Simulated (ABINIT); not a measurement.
# Run report: CuAu, positron calculation (part 1 of 2)

CuAu (P4/mmm, 2 atoms in the cell), computed with Kohn-Sham DFT of a periodic cell, PBE, JTH PAW PBE v2.0, no spin polarisation (ABINIT 10.8.3).

The structure derives from an entry of the Crystallography Open Database.

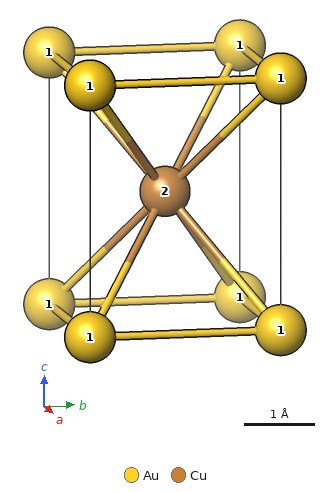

**Figure 1.** The structure as given in the input (ball-and-stick view of the cell of the calculation, seen slightly off an axis; atoms are numbered from 1 in the order of the input). An atom can appear more than once, as a periodic image. Near neighbours in the periodic cell (some may lie outside the picture): Au has 4 Au at 2.81 Å and 8 Cu at 2.71 Å; Cu has 8 Au at 2.71 Å and 4 Cu at 2.81 Å.

Input:
```
# Datasets
ndtset 2

# Pseudopotentials
pp_dirpath "./"
pseudos "Au.GGA_PBE-JTH.xml, Cu.GGA_PBE-JTH.xml"

# Structure
acell 3*1.0
rprim
     5.3115466753     0.0000000000     0.0000000000
     0.0000000000     5.3115466753     0.0000000000
     0.0000000000     0.0000000000     6.9636407692
ntypat 2
znucl 79 29
natom 2
typat 1 2
xred
            0.0            0.0            0.0
            1/2            1/2            1/2

# Plane-wave basis
ecut 22.0
pawecutdg 44.0

# Exchange and correlation
ixc 11

# SCF cycle
nstep 80

# Output
iomode 3
prteig 0
prtebands 0
prtwf 0

# Dataset 1: electrons
kptopt1 1
ngkpt1 6 6 5
nshiftk1 1
shiftk1 0.0 0.0 0.0
nband1 19
occopt1 3
tsmear1 0.00734986
tolvrs1 1.0e-10
prtden1 1

# Dataset 2: positron in the electrons' density
positron2 1
ixcpositron2 31
getden2 1
kptopt2 0
nkpt2 1
kpt2 0.0 0.0 0.0
nband2 1
occopt2 2
occ2 1.0
posocc2 1.0
toldfe2 1.0e-7
nline2 10
nnsclo2 2
optforces2 0
optstress2 0
prtden2 0
```

Run as:
```bash
abinit run.abi > log 2>&1
```

Log:
```
.Version 10.8.3 of ABINIT
 DATASET    1 : space group P4/m m m (#123); Bravais tP (primitive tetrag.)
================================================================================
 Values of the parameters that define the memory need for DATASET  1.
     intxc =       0    ionmov =       0      iscf =      17    lmnmax =      18
     lnmax =       6     mgfft =      30  mpssoang =       3    mqgrid =    3001
     natom =       2  nloc_mem =       2    nspden =       1   nspinor =       1
    nsppol =       1      nsym =      16    n1xccc =       1    ntypat =       2
    occopt =       3   xclevel =       2
       mpw =         977          nfft =       17280          nkpt =          30
 PAW method is used; the additional fine FFT grid is defined by:
   mgfftf=        45    nfftf =     46080
================================================================================
================================================================================

 DATASET    2 : space group P4/m m m (#123); Bravais tP (primitive tetrag.)
================================================================================
 Values of the parameters that define the memory need for DATASET  2.
     intxc =       0    ionmov =       0      iscf =      17    lmnmax =      18
     lnmax =       6     mgfft =      30  mpssoang =       3    mqgrid =    3001
     natom =       2  nloc_mem =       2    nspden =       1   nspinor =       1
    nsppol =       1      nsym =      16    n1xccc =       1    ntypat =       2
    occopt =       2   xclevel =       2
       mpw =         496          nfft =       17280          nkpt =           1
 PAW method is used; the additional fine FFT grid is defined by:
   mgfftf=        45    nfftf =     46080
================================================================================
================================================================================

--------------------------------------------------------------------------------
------------- Echo of variables that govern the present computation ------------
--------------------------------------------------------------------------------
 -outvars: echo values of preprocessed input variables --------
            acell      1.0000000000E+00  1.0000000000E+00  1.0000000000E+00 Bohr
              amu      1.96966540E+02  6.35460000E+01
             ecut      2.20000000E+01 Hartree
           getden1          0
           getden2          1
              ixc          11
      ixcpositron1          1
      ixcpositron2         31
           jdtset        1    2
           kptopt1          1
           kptopt2          0
         kptrlatt        6    0    0      0    6    0      0    0    5
          kptrlen1     3.18692801E+01
          kptrlen2     3.00000000E+01
            natom           2
            nband1         19
            nband2          1
           ndtset           2
            ngfft          24      24      30
          ngfftdg          32      32      45
             nkpt1         30
             nkpt2          1
            nline1          4
            nline2         10
           nnsclo1          0
           nnsclo2          2
            nstep          80
             nsym          16
           ntypat           2
           occopt1          3
           occopt2          2
        optforces1          2
        optforces2          0
        optstress1          1
        optstress2          0
        pawecutdg      4.40000000E+01 Hartree
         positron1          0
         positron2          1
           prtden1          1
           prtden2          0
        prtebands           0
           prteig           0
            prtwf           0
            rprim      5.3115466753E+00  0.0000000000E+00  0.0000000000E+00
                       0.0000000000E+00  5.3115466753E+00  0.0000000000E+00
                       0.0000000000E+00  0.0000000000E+00  6.9636407692E+00
           shiftk1     0.00000000E+00  0.00000000E+00  0.00000000E+00
           shiftk2     5.00000000E-01  5.00000000E-01  5.00000000E-01
          spgroup         123
           toldfe1     0.00000000E+00 Hartree
           toldfe2     1.00000000E-07 Hartree
           tolvrs1     1.00000000E-10
           tolvrs2     0.00000000E+00
           tsmear1     7.34986000E-03 Hartree
           tsmear2     1.00000000E-02 Hartree
            typat      1  2
           useylm           1
           xangst      0.0000000000E+00  0.0000000000E+00  0.0000000000E+00
                       1.4053747267E+00  1.4053747267E+00  1.8424999987E+00
            xcart      0.0000000000E+00  0.0000000000E+00  0.0000000000E+00
                       2.6557733376E+00  2.6557733376E+00  3.4818203846E+00
             xred      0.0000000000E+00  0.0000000000E+00  0.0000000000E+00
                       5.0000000000E-01  5.0000000000E-01  5.0000000000E-01
            znucl       79.00000   29.00000

================================================================================

 chkinp: Checking input parameters for consistency, jdtset=   1.

 chkinp: Checking input parameters for consistency, jdtset=   2.

================================================================================
== DATASET  1 ==================================================================

--- !DatasetInfo
iteration_state: {dtset: 1, }
dimensions: {natom: 2, nkpt: 30, mband: 19, nsppol: 1, nspinor: 1, nspden: 1, mpw: 977, }
cutoff_energies: {ecut:  22.0, pawecutdg:  44.0, }
electrons: {nelect:   3.00000000E+01, charge:   0.00000000E+00, occopt:   3.00000000E+00, tsmear:   7.34986000E-03, }
meta: {optdriver: 0, ionmov: 0, optcell: 0, iscf: 17, paral_kgb: 0, }
...

 Exchange-correlation functional for the present dataset will be:
  GGA: Perdew-Burke-Ernzerhof functional - ixc=11
  J.P.Perdew, K.Burke, M.Ernzerhof, PRL 77, 3865 (1996)

 Real(R)+Recip(G) space primitive vectors, cartesian coordinates (Bohr,Bohr^-1):
 R(1)=  5.3115467  0.0000000  0.0000000  G(1)=  0.1882691  0.0000000  0.0000000
 R(2)=  0.0000000  5.3115467  0.0000000  G(2)=  0.0000000  0.1882691  0.0000000
 R(3)=  0.0000000  0.0000000  6.9636408  G(3)=  0.0000000  0.0000000  0.1436030
 Unit cell volume ucvol=  1.9646191E+02 bohr^3
 Angles (23,13,12)=  9.00000000E+01  9.00000000E+01  9.00000000E+01 degrees

 Coarse grid specifications (used for wave-functions):

 getcut: wavevector=  0.0000  0.0000  0.0000  ngfft=  24  24  30
         ecut(hartree)=     22.000   => boxcut(ratio)=   2.04037

 Fine grid specifications (used for densities):

 getcut: wavevector=  0.0000  0.0000  0.0000  ngfft=  32  32  45
         ecut(hartree)=     44.000   => boxcut(ratio)=   2.01761

--- Pseudopotential description ------------------------------------------------
- pspini: atom type   1  psp file is ./Au.GGA_PBE-JTH.xml
 Pseudopotential format is: paw10
 basis_size (lnmax)=  6 (lmn_size= 18), orbitals=   0   0   1   1   2   2
 Spheres core radius: rc_sph= 2.50869560
 Shapefunction is SIN type: shapef(r)=[sin(pi*r/rshp)/(pi*r/rshp)]**2
 Radius for shape functions =  2.26305713
 Compensation charge density is not taken into account in XC energy/potential

- pspini: atom type   2  psp file is ./Cu.GGA_PBE-JTH.xml
 Pseudopotential format is: paw10
 basis_size (lnmax)=  6 (lmn_size= 18), orbitals=   0   0   1   1   2   2
 Spheres core radius: rc_sph= 2.00090475
 Shapefunction is SIN type: shapef(r)=[sin(pi*r/rshp)/(pi*r/rshp)]**2
 Radius for shape functions =  1.80603571
 Compensation charge density is not taken into account in XC energy/potential

   2.17238152E+03                                ecore*ucvol(ha*bohr**3)
--------------------------------------------------------------------------------

================================================================================

--- !BeginCycle
iteration_state: {dtset: 1, }
solver: {iscf: 17, nstep: 80, nline: 4, wfoptalg: 10, }
tolerances: {tolvrs: 1.00E-10, }
...

     iter   Etot(hartree)      deltaE(h)  residm     nres2
 ETOT  1  -230.61114286749    -2.306E+02 3.100E+01 1.801E+01
 ETOT  2  -232.19954297917    -1.588E+00 9.608E-02 1.561E+01
 ETOT  3  -232.11934421162     8.020E-02 3.357E-02 5.790E+00
 ETOT  4  -232.12187133936    -2.527E-03 1.178E-02 3.793E+00
 ETOT  5  -232.11358069483     8.291E-03 8.121E-03 8.546E-02
 ETOT  6  -232.12330539353    -9.725E-03 5.918E-03 8.222E-01
 ETOT  7  -232.12236809885     9.373E-04 2.463E-03 2.823E-01
 ETOT  8  -232.12246718713    -9.909E-05 1.014E-03 6.227E-02
 ETOT  9  -232.12303115961    -5.640E-04 1.697E-03 1.982E-01
 ETOT 10  -232.12263697568     3.942E-04 8.619E-04 5.485E-02
 ETOT 11  -232.12259719952     3.978E-05 1.685E-03 1.833E-02
 ETOT 12  -232.12257387698     2.332E-05 9.396E-04 7.613E-04
 ETOT 13  -232.12260482564    -3.095E-05 1.363E-03 1.847E-03
 ETOT 14  -232.12260200225     2.823E-06 9.141E-04 9.196E-04
 ETOT 15  -232.12260119736     8.049E-07 9.137E-04 4.720E-04
 ETOT 16  -232.12260036117     8.362E-07 7.990E-04 1.276E-04
 ETOT 17  -232.12260062296    -2.618E-07 5.280E-04 1.555E-04
 ETOT 18  -232.12260031423     3.087E-07 6.439E-04 1.460E-06
 ETOT 19  -232.12260046661    -1.524E-07 3.476E-04 3.452E-05
 ETOT 20  -232.12260038144     8.517E-08 4.959E-04 9.820E-06
 ETOT 21  -232.12260036223     1.920E-08 2.479E-04 2.171E-07
 ETOT 22  -232.12260037175    -9.514E-09 3.588E-04 5.825E-09
 ETOT 23  -232.12260037204    -2.900E-10 1.726E-04 5.299E-08
 ETOT 24  -232.12260037200     4.107E-11 2.524E-04 1.148E-08
 ETOT 25  -232.12260037203    -3.035E-11 1.172E-04 2.952E-10
 ETOT 26  -232.12260037208    -4.997E-11 1.728E-04 7.471E-09
 ETOT 27  -232.12260037204     3.848E-11 7.851E-05 2.335E-09
 ETOT 28  -232.12260037202     1.955E-11 1.164E-04 2.598E-10
 ETOT 29  -232.12260037201     8.811E-12 5.209E-05 1.897E-10
 ETOT 30  -232.12260037201    -3.979E-12 7.707E-05 1.336E-10
 ETOT 31  -232.12260037202    -2.217E-12 3.437E-05 2.926E-11

 At SCF step   31       nres2   =  2.93E-11 < tolvrs=  1.00E-10 =>converged.

 Cartesian components of stress tensor (hartree/bohr^3)
  sigma(1 1)= -1.82059913E-04  sigma(3 2)=  0.00000000E+00
  sigma(2 2)= -1.82059913E-04  sigma(3 1)=  0.00000000E+00
  sigma(3 3)= -1.01594298E-04  sigma(2 1)=  0.00000000E+00

--- !ResultsGS
iteration_state: {dtset: 1, }
comment   : Summary of ground state results
lattice_vectors:
- [  5.3115467,   0.0000000,   0.0000000, ]
- [  0.0000000,   5.3115467,   0.0000000, ]
- [  0.0000000,   0.0000000,   6.9636408, ]
lattice_lengths: [   5.31155,    5.31155,    6.96364, ]
lattice_angles: [ 90.000,  90.000,  90.000, ] # degrees, (23, 13, 12)
lattice_volume:   1.9646191E+02
convergence: {deltae: -2.217E-12, res2:  2.926E-11, residm:  3.437E-05, diffor: null, }
etotal    :  -2.32122600E+02
entropy   :   0.00000000E+00
fermie    :   2.76781413E-01
cartesian_stress_tensor: # hartree/bohr^3
- [ -1.82059913E-04,   0.00000000E+00,   0.00000000E+00, ]
- [  0.00000000E+00,  -1.82059913E-04,   0.00000000E+00, ]
- [  0.00000000E+00,   0.00000000E+00,  -1.01594298E-04, ]
pressure_GPa:   4.5673E+00
xred      :
- [  0.0000E+00,   0.0000E+00,   0.0000E+00, Au]
- [  5.0000E-01,   5.0000E-01,   5.0000E-01, Cu]
cartesian_forces: # hartree/bohr
- [ -0.00000000E+00,  -0.00000000E+00,  -0.00000000E+00, ]
- [ -0.00000000E+00,  -0.00000000E+00,  -0.00000000E+00, ]
force_length_stats: {min:   0.00000000E+00, max:   0.00000000E+00, mean:   0.00000000E+00, }
...

 Integrated electronic density in atomic spheres:
 ------------------------------------------------
 Atom  Sphere_radius  Integrated_density
    1        2.50870          9.55605419
    2        2.00090         17.32069705

================================================================================
```
